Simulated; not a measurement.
**WSiH₃+ (singlet): trial inputs and their diagnosis at distance W1–Si2 = 4.360 Å**

3 inputs are run for WSiH₃+ (singlet) as typed; the log has to tell whether the result can be used and what must change.

Method: the settings change from run to run; program: unnamed code, Gaussian basis.

19 further runs of the same task are left out: 1 for a known fault of the program, 14 that didn't finish, 4 set aside as unsound or not needed.

## 1. What is computed

The geometry derives from a PBE0/def2-TZVP stationary point (not a proven minimum). One bond is set to the value named and the two fragments are kept rigid. No spin-orbit coupling is included. Elements past krypton take def2 core potentials.

5 atoms, charge 1, spin multiplicity 1.

Atoms are counted from 1 here; the program's logs count them from 0.

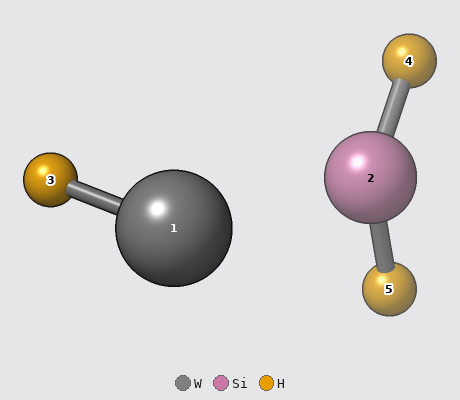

The geometry (tungsten grey, silicon pink, hydrogen amber); atoms are numbered from 1 in the order of the file.

## 2. Attempt 1

Input file in.yaml:

```yaml
crystal:
  periodic: [false, false, false]
  atoms:
    - {symbol: W, position_ang: [0.006320, -0.006821, 0.618549]}
    - {symbol: Si, position_ang: [0.010249, 0.006721, -3.741428]}
    - {symbol: H, position_ang: [-1.238019, 1.100438, 0.493462]}
    - {symbol: H, position_ang: [0.528870, 1.055050, -4.649210]}
    - {symbol: H, position_ang: [-0.729121, -1.098615, -4.410466]}
basis:
  gaussian: {orbitals: def2-SVPD}
total_charge: 1
correlation: {method: sc_nevpt2, electrons: outside_noble_gas, active_space: {window: {electrons: 2, orbitals: 2}}}
scf: {lower_state_search: light}
magnetization: {spin_polarized: true, initial_magnetization: 0}
```

Launch:

```bash
$ dft run in.yaml --threads 1 --pin off --events-out ev --progress --plain --max-ram 2393MiB
```

Output:

```text
Error: invalid value for `correlation.active_space`: it starts from restricted Hartree–Fock orbitals; set hamiltonian.xc: hf without magnetization.spin_polarized
```

Run time: 0.03 s. Hardware: 1 thread of AMD EPYC 9R45, shared host.

Diagnosis: The run was refused. An active space is asked on unrestricted orbitals. Fix: drop spin_polarized: true.

## 3. Attempt 2

Input file in.yaml:

```yaml
crystal:
  periodic: [false, false, false]
  atoms:
    - {symbol: W, position_ang: [0.006320, -0.006821, 0.618549]}
    - {symbol: Si, position_ang: [0.010249, 0.006721, -3.741428]}
    - {symbol: H, position_ang: [-1.238019, 1.100438, 0.493462]}
    - {symbol: H, position_ang: [0.528870, 1.055050, -4.649210]}
    - {symbol: H, position_ang: [-0.729121, -1.098615, -4.410466]}
basis:
  gaussian: {orbitals: def2-SVP}
total_charge: 1
correlation: {method: sc_nevpt2, electrons: valence, active_space: {window: {electrons: 2, orbitals: 2}, places: [1, 2]}}
scf: {lower_state_search: full}
```

Launched as before.

Output:

```text
Error: invalid value for `correlation.active_space`: name one of window, places and ras
```

It took 0.03 s on 1 thread of AMD EPYC 9R45, shared host.

What is wrong: The run was refused. The active space is defined twice. Cure: keep one definition.

## 4. Attempt 3

Input file in.yaml:

```yaml
crystal:
  periodic: [false, false, false]
  atoms:
    - {symbol: W, position_ang: [0.003345, -0.003610, 0.327336]}
    - {symbol: Si, position_ang: [0.005424, 0.003557, -1.979964]}
    - {symbol: H, position_ang: [-0.655160, 0.582352, 0.261140]}
    - {symbol: H, position_ang: [0.279878, 0.558332, -2.460362]}
    - {symbol: H, position_ang: [-0.385851, -0.581387, -2.334019]}
basis:
  gaussian: {orbitals: def2-TZVP}
total_charge: 1
hamiltonian: {pseudopotentials: {relativity: scalar}}
correlation: {active_space: {ras: {orbitals: [6, 0, 80], electrons: 12, max_holes: 2, max_particles: 2}, fixed_orbitals: true}}
```

Launched as before.

Output:

```text
Functional definition: HF
  name "HF"
  cite "Fock, Z. Phys. 61, 126 (1930) doi:10.1007/BF01340294"
  parent pbe
  exchange = exact_x
  correlation = 0
730 factors; integrals over basis functions are off by at most 7.8e-4 eV
mean field evaluation 1: about -9665.8373 eV, gradient 3.5e1 eV
mean field evaluation 2: about -9665.8532 eV, gradient 3.5e1 eV
mean field evaluation 4: about -9668.7511 eV, gradient 3.9e0 eV
mean field evaluation 8: about -9668.9223 eV, gradient 8.0e-1 eV
mean field evaluation 16: about -9669.2834 eV, gradient 4.7e-1 eV
mean field evaluation 32: about -9669.4451 eV, gradient 1.0e-1 eV
mean field evaluation 64: about -9669.4488 eV, gradient 2.5e-1 eV
mean field evaluation 96: about -9669.3445 eV, gradient 2.9e0 eV
mean field evaluation 128: about -9668.7914 eV, gradient 3.1e-2 eV
mean field evaluation 160: about -9668.8645 eV, gradient 1.2e0 eV
mean field evaluation 192: about -9669.4454 eV, gradient 5.2e-1 eV
mean field -9669.44943370 eV, -355.3457125004 hartree, gradient 4.7e-6 eV, S^2 0.000000; 14 other end points of the search recorded, 0 dependent functions left out
reference -9669.44943370 eV, -355.3457125004 hartree; 15, 15 occupied and 80, 80 virtual orbitals, 730 factors
state -9676.55781560 eV, -355.6069407169 hartree
Total energy: -9676.55781560 eV, -355.6069407169 hartree
Relativity: scalar
```

Run time: 12 s. Hardware: 1 thread of AMD EPYC 9R45, shared host; peak memory 0.6 GiB.

What is wrong: The run converged, which proves nothing about the input. The coordinates are scaled by the bohr-ångström factor. The shortest distance is 0.78 Å, against 1.48 Å in the geometry of step 1. Its energy belongs to another geometry. Fix: restore the coordinates in ångström.

## 5. Summary

```
attempt                  level      ended                                                   cause    time
      1  NEVPT2(2,2)/def2-SVPD    refused       an active space is asked on unrestricted orbitals  0.03 s
      2   NEVPT2(2,2)/def2-SVP    refused                       the active space is defined twice  0.03 s
      3         CISD/def2-TZVP  converged  the coordinates are scaled by the bohr-ångström factor    12 s
```

2 refused, 1 converged. The input that converges on a wrong geometry or spin is the dangerous one: no error points at it, so geometry and ⟨S²⟩ have to be checked.
